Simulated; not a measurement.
# H_i in AlH₃: formation energy and charge states

An H interstitial, placed in a void with 5 neighbours (H_i) in AlH₃ (R3̄c), in a supercell of 64 atoms. The total energies were computed with r²SCAN. Zero on the horizontal axis is the valence edge.

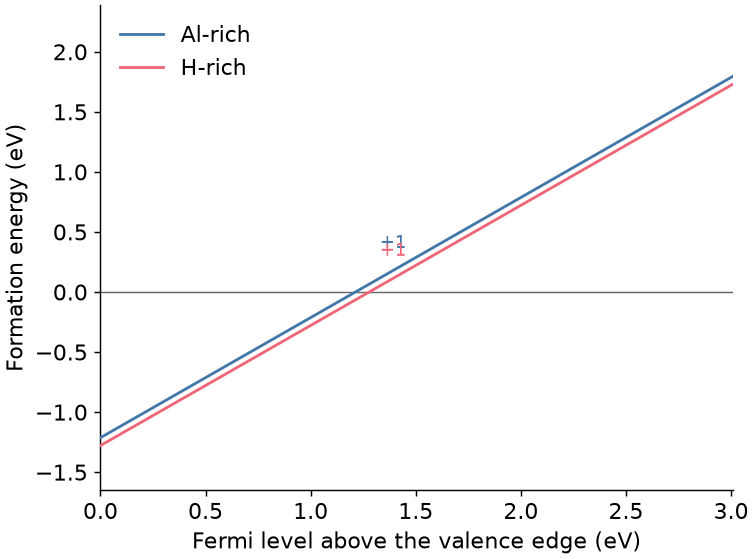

Of the charge states that were run, from +1 to −1, +1 is the lowest for every Fermi level in the gap, so no transition level lies there. Going from Al-rich to H-rich conditions lowers all formation energies by 0.07 eV and leaves the transition levels where they are. Under Al-rich and H-rich conditions the energy falls below zero for some positions of the Fermi level, where the crystal would take up the defect by itself. Compounds other than the host aren't considered in these limits. Charge states from +1 to −1 were run. Only this site was run; in some charge states another one may be lower. Charged states carry corrections for the periodic images and the potential's zero, of up to 0.24 eV. The gap is 3.01 eV in r²SCAN, as a rule still less than the measured one. The host's structure is taken as given; whether AlH₃ has it at room conditions isn't tested.

Wall times in the study that this comes from, which may hold more runs than are used here, all on 2 threads of Arm Neoverse V2, shared host:

| run | level | formula | atoms | charge | k-mesh | cutoff | wall time |
| --- | --- | --- | --- | --- | --- | --- | --- |
| cell relaxation | r2SCAN | AlH3 | 8 | 0 | 8×8×8 | 500 eV | 17 s |
| relaxation of atoms | r2SCAN | Al16H49 | 65 | -1 | 1×1×1 | 500 eV | 2 min |
| relaxation of atoms | r2SCAN, spin-polarised | Al16H49 | 65 | 0 | 1×1×1 | 500 eV | 5.8 min |
| relaxation of atoms | r2SCAN | Al16H49 | 65 | +1 | 1×1×1 | 500 eV | 1.9 min |
| relaxation of atoms | r2SCAN | AlH3 | 8 | 0 | 2×2×2 | 500 eV | 2.1 s |
| SCF, from a saved state | r2SCAN | Al16H49 | 65 | -1 | 1×1×1 | 500 eV | 9.9 s |
| SCF and fields at the nuclei, from a saved state | r2SCAN, spin-polarised | Al16H49 | 65 | 0 | 1×1×1 | 500 eV | 44 s |
| SCF, from a saved state | r2SCAN | Al16H49 | 65 | +1 | 1×1×1 | 500 eV | 9.6 s |
| SCF and bands | r2SCAN | AlH3 | 8 | 0 | 2×2×2 | 500 eV | 7.1 s |
| place-levels (post-processing) | r2SCAN | Al16H49 | 65 | 0 | – | – | 0.18 s |

Each time is that of one step. Some steps read the files of earlier runs, which need not all be listed here.
